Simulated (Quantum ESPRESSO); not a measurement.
# TlBr (Pm-3m): zone-centre phonons, part 2 of 2

Aim: the zone-centre modes of TlBr (Pm-3m).

Quantum ESPRESSO 7.5; DFT LDA, scalar-relativistic, plane waves, PseudoDojo norm-conserving pseudopotentials.

So far. Step 2 (A probe with smearing): A gap of 1.7 eV opens on this mesh, so the crystal is taken as an insulator; the start stands at -2.6 GPa. Step 4 (Ground state): The cell stands at -0.016 GPa, close enough for phonons. The relaxed cell has a = 3.839 Å (conventional setting).

## Step 5: Linear response at Γ

At q = 0 one unit cell holds all displacements; symmetry groups them into irreducible representations that are solved one by one. The response to a field gives ε∞ and the Born charges, which polar modes need.

File ph.in:

```
phonons
 &inputph
    prefix='x',
    outdir='./tmp',
    fildyn='g.dyn',
    tr2_ph=1.0d-18,
    epsil=.true.,
 /
0.000000000000 0.000000000000 0.000000000000
```

The run is started by

```bash
$ OMP_NUM_THREADS=1 mpirun -n 4 ph.x -nk 4 -in ph.in > ph.out
```

The program printed:

```text
[banners, grids, parts of the stress and lines that vanish by symmetry left out]
[banner, memory and clock lines left out]
Program PHONON v.7.5

     ./tmp/x.save/

     IMPORTANT: XC functional enforced from input :
     Exchange-correlation= PW
                           (   1   4   0   0   0   0   0)
     Any further DFT definition will be discarded
     Please, verify this is what you really want

     G-vector sticks info

     Reading collected, re-writing distributed wavefunctions in ./tmp/

     Number and degeneracy of irreps per q-point
       N         xq(1)         xq(2)         xq(3)   N irreps
       1   0.000000000   0.000000000   0.000000000       2
        3   3

     Calculation of q =    0.0000000   0.0000000   0.0000000

     phonons

     bravais-lattice index     =            0
     lattice parameter (alat)  =       7.2539  a.u.
     unit-cell volume          =     381.6909 (a.u.)^3
     number of atoms/cell      =            2
     number of atomic types    =            2
     kinetic-energy cut-off    =      62.0000  Ry
     charge density cut-off    =     248.0000  Ry
     convergence threshold     =      1.0E-18
     beta                      =       0.7000
     number of iterations used =            4
     Exchange-correlation= PW
                           (   1   4   0   0   0   0   0)

     celldm(1)=    7.25388  celldm(2)=    0.00000  celldm(3)=    0.00000
     celldm(4)=    0.00000  celldm(5)=    0.00000  celldm(6)=    0.00000

     crystal axes: (cart. coord. in units of alat)
               a(1) = (  1.0000  0.0000  0.0000 )
               a(2) = (  0.0000  1.0000  0.0000 )
               a(3) = (  0.0000  0.0000  1.0000 )

     reciprocal axes: (cart. coord. in units 2 pi/alat)
               b(1) = (  1.0000  0.0000  0.0000 )
               b(2) = (  0.0000  1.0000  0.0000 )
               b(3) = (  0.0000  0.0000  1.0000 )

     Atoms inside the unit cell:

     Cartesian axes

     site n.  atom      mass           positions (alat units)
        1  Tl    204.3800   tau(    1) = (    0.00000    0.00000    0.00000  )
        2  Br     79.9040   tau(    2) = (    0.50000    0.50000    0.50000  )

     Computing dynamical matrix for
                    q = (   0.0000000   0.0000000   0.0000000 )

     49 Sym.Ops. (with q -> -q+G )

     G cutoff =  330.5469  (  25269 G-vectors)     FFT grid: ( 40, 40, 40)
     number of k points=    20
                       cart. coord. in units 2pi/alat
        k(    1) = (   0.0000000   0.0000000   0.0000000), wk =   0.0092593
        k(    2) = (   0.0000000   0.0000000   0.1666667), wk =   0.0555556
        k(    3) = (   0.0000000   0.0000000   0.3333333), wk =   0.0555556
        [... further k-points left out ...]

     PseudoPot. # 1 for Tl read from file:
     ./pseudo/Tl.upf
     Pseudo is Norm-conserving + core correction, Zval = 13.0
     Using radial grid of 1936 points,  6 beta functions with:
                l(1) =   0
                l(2) =   0
                l(3) =   1
                l(4) =   1
                l(5) =   2
                l(6) =   2

     PseudoPot. # 2 for Br read from file:
     ./pseudo/Br.upf
     Pseudo is Norm-conserving + core correction, Zval =  7.0
     Using radial grid of 1084 points,  6 beta functions with:
                l(1) =   0
                l(2) =   0
                l(3) =   1
                l(4) =   1
                l(5) =   2
                l(6) =   2

     Mode symmetry, O_h (m-3m)  point group:

     Electric field:
     Dielectric constant
     Born effective charges as d Force / d E

     Atomic displacements:
     There are    2 irreducible representations

     Representation     1      3 modes -  To be done

     Representation     2      3 modes -  To be done

     Alpha used in Ewald sum =   2.4000

     Electric Fields Calculation

      iter #   1   av.it.:   7.3
      thresh= 1.000E-02 alpha_mix =  0.700 |ddv_scf|^2 =  4.318E-07

      iter #   2   av.it.:  13.0
      thresh= 6.571E-05 alpha_mix =  0.700 |ddv_scf|^2 =  3.266E-07

      iter #   3   av.it.:  12.2
      thresh= 5.715E-05 alpha_mix =  0.700 |ddv_scf|^2 =  3.490E-09

      iter #   4   av.it.:  12.1
      thresh= 5.908E-06 alpha_mix =  0.700 |ddv_scf|^2 =  4.261E-11

      iter #   5   av.it.:  12.2
      thresh= 6.527E-07 alpha_mix =  0.700 |ddv_scf|^2 =  4.608E-13

      iter #   6   av.it.:  12.2
      thresh= 6.788E-08 alpha_mix =  0.700 |ddv_scf|^2 =  2.722E-15

      iter #   7   av.it.:  12.6
      thresh= 5.217E-09 alpha_mix =  0.700 |ddv_scf|^2 =  5.799E-17

      iter #   8   av.it.:  12.7
      thresh= 7.615E-10 alpha_mix =  0.700 |ddv_scf|^2 =  6.312E-20

     End of electric fields calculation

          Dielectric constant in cartesian axis

          (       7.764211991       0.000000000       0.000000000 )
          (       0.000000000       7.764211991       0.000000000 )
          (       0.000000000       0.000000000       7.764211991 )

          Effective charges (d Force / dE) in cartesian axis without acoustic sum rule applied (asr)

           atom    1  Tl    Mean Z*:        2.18682
      Ex  (        2.18682        0.00000        0.00000 )
      Ey  (        0.00000        2.18682        0.00000 )
      Ez  (        0.00000        0.00000        2.18682 )
           atom    2  Br    Mean Z*:       -2.23149
      Ex  (       -2.23149        0.00000        0.00000 )
      Ey  (        0.00000       -2.23149        0.00000 )
      Ez  (        0.00000        0.00000       -2.23149 )

          Effective charges Sum: Mean:       -0.04467
             -0.04467        0.00000        0.00000
              0.00000       -0.04467        0.00000
              0.00000        0.00000       -0.04467

          Effective charges (d Force / dE) in cartesian axis with asr applied:
           atom    1  Tl    Mean Z*:        2.20916
      E*x (        2.20916        0.00000        0.00000 )
      E*y (        0.00000        2.20916        0.00000 )
      E*z (        0.00000        0.00000        2.20916 )
           atom    2  Br    Mean Z*:       -2.20916
      E*x (       -2.20916        0.00000        0.00000 )
      E*y (        0.00000       -2.20916        0.00000 )
      E*z (        0.00000        0.00000       -2.20916 )

     Representation #   1 modes #   1   2   3

     Self-consistent Calculation

      iter #   1   av.it.:   6.3
      thresh= 1.000E-02 alpha_mix =  0.700 |ddv_scf|^2 =  2.414E-07

      iter #   2   av.it.:  12.4
      thresh= 4.913E-05 alpha_mix =  0.700 |ddv_scf|^2 =  7.783E-08

      iter #   3   av.it.:  12.6
      thresh= 2.790E-05 alpha_mix =  0.700 |ddv_scf|^2 =  3.870E-09

      iter #   4   av.it.:  12.5
      thresh= 6.221E-06 alpha_mix =  0.700 |ddv_scf|^2 =  4.682E-11

      iter #   5   av.it.:  12.6
      thresh= 6.843E-07 alpha_mix =  0.700 |ddv_scf|^2 =  1.068E-12

      iter #   6   av.it.:  12.4
      thresh= 1.034E-07 alpha_mix =  0.700 |ddv_scf|^2 =  1.238E-15

[...]
End of self-consistent calculation

     Convergence has been achieved

     Representation #   2 modes #   4   5   6

     Self-consistent Calculation

[...]
iter #   2   av.it.:  12.9
      thresh= 1.693E-04 alpha_mix =  0.700 |ddv_scf|^2 =  2.528E-06

      iter #   3   av.it.:  12.2
      thresh= 1.590E-04 alpha_mix =  0.700 |ddv_scf|^2 =  7.067E-10

      iter #   4   av.it.:  12.4
      thresh= 2.658E-06 alpha_mix =  0.700 |ddv_scf|^2 =  3.967E-11

      iter #   5   av.it.:  12.8
      thresh= 6.299E-07 alpha_mix =  0.700 |ddv_scf|^2 =  2.858E-12

      iter #   6   av.it.:  12.4
      thresh= 1.690E-07 alpha_mix =  0.700 |ddv_scf|^2 =  8.386E-15

      iter #   7   av.it.:  12.6
      thresh= 9.157E-09 alpha_mix =  0.700 |ddv_scf|^2 =  1.876E-16

      iter #   8   av.it.:  12.4
      thresh= 1.370E-09 alpha_mix =  0.700 |ddv_scf|^2 =  5.388E-19

     End of self-consistent calculation

     Convergence has been achieved

     Number of q in the star =    1
     List of q in the star:
          1   0.000000000   0.000000000   0.000000000

          Dielectric constant in cartesian axis

          (       7.764211991       0.000000000       0.000000000 )
          (       0.000000000       7.764211991       0.000000000 )
          (       0.000000000       0.000000000       7.764211991 )

          Effective charges (d Force / dE) in cartesian axis without acoustic sum rule applied (asr)

           atom    1  Tl    Mean Z*:        2.18682
      Ex  (        2.18682        0.00000        0.00000 )
      Ey  (        0.00000        2.18682        0.00000 )
      Ez  (        0.00000        0.00000        2.18682 )
           atom    2  Br    Mean Z*:       -2.23149
      Ex  (       -2.23149        0.00000        0.00000 )
      Ey  (        0.00000       -2.23149        0.00000 )
      Ez  (        0.00000        0.00000       -2.23149 )

          Effective charges Sum: Mean:       -0.04467
             -0.04467        0.00000        0.00000
              0.00000       -0.04467        0.00000
              0.00000        0.00000       -0.04467

          Effective charges (d Force / dE) in cartesian axis with asr applied:
           atom    1  Tl    Mean Z*:        2.20916
      E*x (        2.20916        0.00000        0.00000 )
      E*y (        0.00000        2.20916        0.00000 )
      E*z (        0.00000        0.00000        2.20916 )
           atom    2  Br    Mean Z*:       -2.20916
      E*x (       -2.20916        0.00000        0.00000 )
      E*y (        0.00000       -2.20916        0.00000 )
      E*z (        0.00000        0.00000       -2.20916 )

     Diagonalizing the dynamical matrix

     q = (    0.000000000   0.000000000   0.000000000 )

 **************************************************************************
     freq (    1) =      -0.043344 [THz] =      -1.445806 [cm-1]
     freq (    2) =      -0.043344 [THz] =      -1.445806 [cm-1]
     freq (    3) =      -0.043344 [THz] =      -1.445806 [cm-1]
     freq (    4) =       1.413858 [THz] =      47.161215 [cm-1]
     freq (    5) =       1.413858 [THz] =      47.161215 [cm-1]
     freq (    6) =       1.413858 [THz] =      47.161215 [cm-1]
 **************************************************************************

     Mode symmetry, O_h (m-3m)  point group:

     freq (   1-   3) =         -1.4  [cm-1]   --> T_1u G_15  G_4- I
     freq (   4-   6) =         47.2  [cm-1]   --> T_1u G_15  G_4- I
```

Run time: 3.3 min. Hardware: 4 MPI ranks of Intel Xeon at 2.50GHz (Skylake/Cascade Lake), shared host.

Read from the output:

* miss of the charge sum rule: 0.04467 e
* largest acoustic frequency at the zone centre before the sum rule: -1.45 cm⁻¹
* highest optical zone-centre mode (no LO-TO term): 47.16 cm⁻¹
* lowest optical zone-centre mode: 47.16 cm⁻¹
* mean high-frequency dielectric constant: 7.764
* largest Born charge in size (third of the trace): 2.232 e

Born charge (rows field, columns displacement), before the sum rule (e), principal values of the symmetric part by kind of site:

| atom | atoms with these values | low | middle | high | mean |
| --- | --- | --- | --- | --- | --- |
| Tl1 | 1 | 2.19 | 2.19 | 2.19 | 2.19 |
| Br2 | 1 | -2.23 | -2.23 | -2.23 | -2.23 |

In full for Br2:

```
-2.23  0.00  0.00
 0.00 -2.23  0.00
 0.00  0.00 -2.23
```

High-frequency dielectric tensor:

```
7.76 0.00 0.00
0.00 7.76 0.00
0.00 0.00 7.76
```

The acoustic modes at Γ come out as far as 1.4 cm⁻¹ from zero, where they should vanish, a small numerical error; the Born charges miss their sum rule by 0.045 e, which is fair.

## Step 6: Modes with the sum rule

A rigid shift of the crystal must cost nothing, but grids and finite bases break this; the acoustic sum rule is imposed before the matrix is diagonalised again. With Born charges the intensities follow, and the static dielectric tensor.

File dynmat.in:

```
 &input
    fildyn='g.dyn',
    asr='simple',
    fileig='dynmat.eig',
    lperm=.true.,
 /
```

The run is started by

```bash
$ dynmat.x -in dynmat.in > dynmat.out
```

The program printed:

```text
[banner, memory and clock lines left out]
Program DYNMAT v.7.5

     Reading Dynamical Matrix from file g.dyn
     ...Force constants read
     ...epsilon and Z* read
     A direction for q was not specified:TO-LO splitting will be absent

     Polarizability (A^3 units)
     multiply by 0.307244 for Clausius-Mossotti correction
        30.445459    0.000000    0.000000
         0.000000   30.445459    0.000000
         0.000000    0.000000   30.445459

     IR activities are in (D/A)^2/amu units

# mode   [cm-1]    [THz]      IR
    1     -0.00   -0.0000    0.0000
    2     -0.00   -0.0000    0.0000
    3      0.00    0.0000    0.0000
    4     47.17    1.4142    1.9601
    5     47.17    1.4142    1.9601
    6     47.17    1.4142    1.9601

Electronic dielectric permittivity tensor (relative, adimensional)
         7.764212    0.000000    0.000000
         0.000000    7.764212    0.000000
         0.000000    0.000000    7.764212

 ... with zone-center polar mode contributions
        40.978527    0.000000    0.000000
         0.000000   40.978527    0.000000
         0.000000    0.000000   40.978527
```

Elapsed: 0.81 s, on 1 thread.

Numbers from this step:

* highest optical zone-centre mode (no LO-TO term): 47.17 cm⁻¹
* lowest optical zone-centre mode: 47.17 cm⁻¹
* mean static dielectric constant: 40.98

Unit eigenvectors of the mass-weighted matrix after the sum rule; no LO-TO term. The modes at Γ (shares of kinetic energy by element, %):

| mode | frequency (cm⁻¹) | symmetry | Tl % | Br % |
| --- | --- | --- | --- | --- |
| 1 | 0.0 | acoustic | 72 | 28 |
| 2 | 0.0 | acoustic | 72 | 28 |
| 3 | 0.0 | acoustic | 72 | 28 |
| 4 | 47.2 | T1u | 28 | 72 |
| 5 | 47.2 | T1u | 28 | 72 |
| 6 | 47.2 | T1u | 28 | 72 |

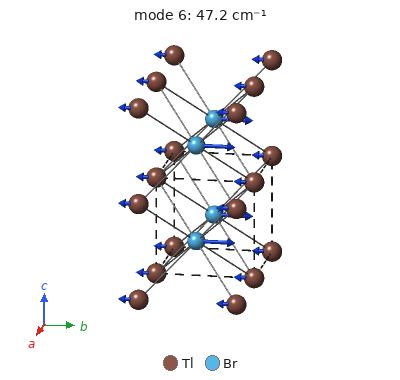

Displacement patterns of mode 6 at Γ; arrows are exaggerated. 2×1×2 cells are drawn. Some periodic images of atoms are drawn too.

Degenerate modes summed, no LO-TO term. Infrared lines, with heights relative to the strongest:

| position (cm⁻¹) | lines merged | label | IR intensity, relative |
| --- | --- | --- | --- |
| 47 | 3 | T1u | 100 |

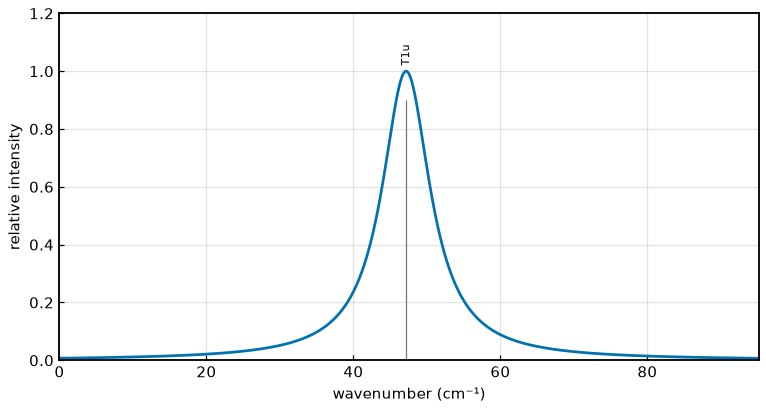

The infrared spectrum, broadened with Lorentzians of width 8 cm⁻¹; bars mark the lines.

Static dielectric tensor (ions relaxed, fixed cell):

```
40.98  0.00  0.00
 0.00 40.98  0.00
 0.00  0.00 40.98
```

The rule moves no optical mode by more than 0.1 cm⁻¹.

## Step 7: The LO-TO splitting (1 0 0)

A longitudinal polar mode sets up a macroscopic field that stiffens it; the term hangs on the direction from which q goes to zero.

File dynmat.in:

```
 &input
    fildyn='g.dyn',
    asr='simple',
    fileig='dynmat.eig',
    q(1)=1.0,
    q(2)=0.0,
    q(3)=0.0,
 /
```

The run is started by

```bash
$ dynmat.x -in dynmat.in > dynmat.out
```

The program printed:

```text
[banner, memory and clock lines left out]
Program DYNMAT v.7.5

     Reading Dynamical Matrix from file g.dyn
     ...Force constants read
     ...epsilon and Z* read

     Polarizability (A^3 units)
     multiply by 0.307244 for Clausius-Mossotti correction
        30.445459    0.000000    0.000000
         0.000000   30.445459    0.000000
         0.000000    0.000000   30.445459

     IR activities are in (D/A)^2/amu units

# mode   [cm-1]    [THz]      IR
    1     -0.00   -0.0000    0.0000
    2     -0.00   -0.0000    0.0000
    3      0.00    0.0000    0.0000
    4     47.17    1.4142    1.9601
    5     47.17    1.4142    1.9601
    6    108.37    3.2489    1.9601
```

It took 0.76 s on 1 thread.

This step gave:

| Item | Value |
| --- | --- |
| highest mode moved by the LO-TO term | 108.4 cm⁻¹ |

Zone-centre frequencies as printed; negative means imaginary. Modes:

| mode | frequency (cm⁻¹) |
| --- | --- |
| 1 | 0 |
| 2 | 0 |
| 3 | 0 |
| 4 | 47.17 |
| 5 | 47.17 |
| 6 | 108.4 |

The field moves one mode, from 47 to 108 cm⁻¹; the others stay.

## Step 8: Results

```json
{
  "space group after relaxation": "Pm-3m",
  "volume per atom": "28.3 Å³",
  "gap on the k-mesh": "1.37 eV",
  "highest optical zone-centre mode (no LO-TO term)": "47.2 cm⁻¹",
  "highest mode moved by the LO-TO term": "108.4 cm⁻¹",
  "mean high-frequency dielectric constant": "7.76",
  "largest Born charge in size (third of the trace)": "2.23 e",
  "mean static dielectric constant": "41.0",
  "imaginary optical modes at the zone centre (no q mesh in this session)": "none"
}
```

At the LDA level the optical modes of TlBr (Pm-3m) at the zone centre (no LO-TO term) lie at 47 cm⁻¹. Along the directions run, the highest mode that the macroscopic field moves lies at 108 cm⁻¹. Lattice motion raises the mean dielectric constant from 7.764 to 40.98. The Born charge of Br is -2.232 e against a formal charge of -1: displacements drive charge along the bonds, a mark of mixed ionic and covalent bonding and of large LO-TO splittings. The Lyddane-Sachs-Teller relation holds: (ωLO/ωTO)² is 5.28 and ε₀/ε∞ is 5.28. Left out of this account: PBE with PseudoDojo NC, since it is gradient-corrected and no frozen-mode check or second program bears its response out; PBEsol with PseudoDojo NC, since it is gradient-corrected and no frozen-mode check or second program bears its response out. What is said of the levels holds for those shown. These are harmonic frequencies at zero temperature: anharmonic shifts and linewidths and thermal expansion are left out. Spin-orbit coupling is left out, which can matter for the heavy elements here.

[Host names and launcher messages were left out of these logs when they were recorded.]

[Logs are printed without paths, hosts, clocks, repeated set-up lines and the standing remarks that a program may print on its own settings, such as how far it seeks lower states.]

[Hosts, paths, dates, database ids (printed as entryN), source tags and the programs' standing remarks are cut or masked in the printed files.]
